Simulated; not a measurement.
CH2MgOSi: single-point calculation

The run: single-point calculation of CH2MgOSi. Method and program: RKS r2SCAN-D4/def2-TZVPP.

The geometry comes from this level: PBE0-D4/def2-TZVP.

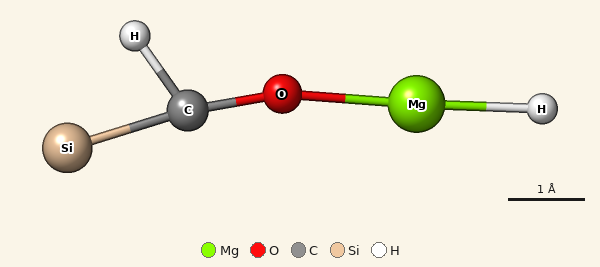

Figure 1. The structure as given in the input (ball-and-stick view, seen on its broad side). Sticks mark near contacts. Bond lengths as drawn: C–H 1.22 Å, C–O 1.29 Å, C–Si 1.69 Å, H–Mg 1.68 Å and Mg–O 1.80 Å.

## The input
```yaml
crystal:
  periodic: [false, false, false]
  atoms:
    - {symbol: Mg, position_ang: [-1.223174, 0.450873, -1.696734]}
    - {symbol: O, position_ang: [-0.434656, 0.123456, -0.116402]}
    - {symbol: C, position_ang: [0.283344, -0.334965, 0.847330]}
    - {symbol: Si, position_ang: [1.306364, -1.073490, 1.967608]}
    - {symbol: H, position_ang: [-1.994582, 0.803592, -3.148606]}
    - {symbol: H, position_ang: [0.115671, 0.211395, 1.922252]}
basis:
  gaussian: {orbitals: def2-TZVPP}
hamiltonian: {xc: r2scan, dispersion: d4}
```

Command:
```bash
dft run in.yaml --threads 2 --pin off --events-out ev --progress --plain --max-ram 4352MiB
```

## Output
```
Functional definition: r2SCAN
  name "r2SCAN"
  cite "Furness, Kaplan, Ning, Perdew & Sun, J. Phys. Chem. Lett. 11, 8208 (2020) doi:10.1021/acs.jpclett.0c02405"
  cite "Furness, Kaplan, Ning, Perdew & Sun, J. Phys. Chem. Lett. 11, 9248 (2020) doi:10.1021/acs.jpclett.0c03077"
  parent r2scan
  parameter k0 = 0.174
  parameter k1 = 0.065
  parameter a1 = 4.9479
  exchange = r2scan_x(k0 = k0, k1 = k1, a1 = a1)
  correlation = r2scan_c
1025 factors; their error is unknown
mean field evaluation 1: about -16421.6750 eV, gradient 7.6e1 eV
mean field evaluation 2: about -16284.5046 eV, gradient 2.2e2 eV
mean field evaluation 4: about -16433.2044 eV, gradient 3.1e1 eV
mean field evaluation 8: about -16434.9172 eV, gradient 9.9e-2 eV
mean field evaluation 16: about -16434.8927 eV, gradient 4.8e-5 eV
mean field -16434.89266338 eV, -603.9711654088 hartree, gradient 4.8e-5 eV, S^2 0.000000; 0 other end points of the search recorded, 0 dependent functions left out
reference -16434.89267823 eV, -603.9711659546 hartree; 21, 21 occupied and 143, 143 virtual orbitals, 1025 factors
Total energy: -16434.92193140 eV, -603.9722409887 hartree
```

## Key numbers

```json
{"quantity": "outcome", "value": "converged"}
{"quantity": "total energy", "value": "−16434.9219 eV"}
{"quantity": "mean-field energy", "value": "−16434.8927 eV"}
{"quantity": "dispersion energy", "value": "−0.0293 eV"}
{"quantity": "SCF solution under orbital rotations", "value": "stable"}
{"quantity": "hardware", "value": "2 threads of Arm Neoverse V2, 23 GiB of memory available, shared host"}
{"quantity": "wall time", "value": "3.3 s (CPU time 6.1 s)"}
{"quantity": "peak memory", "value": "0.36 GiB"}
```
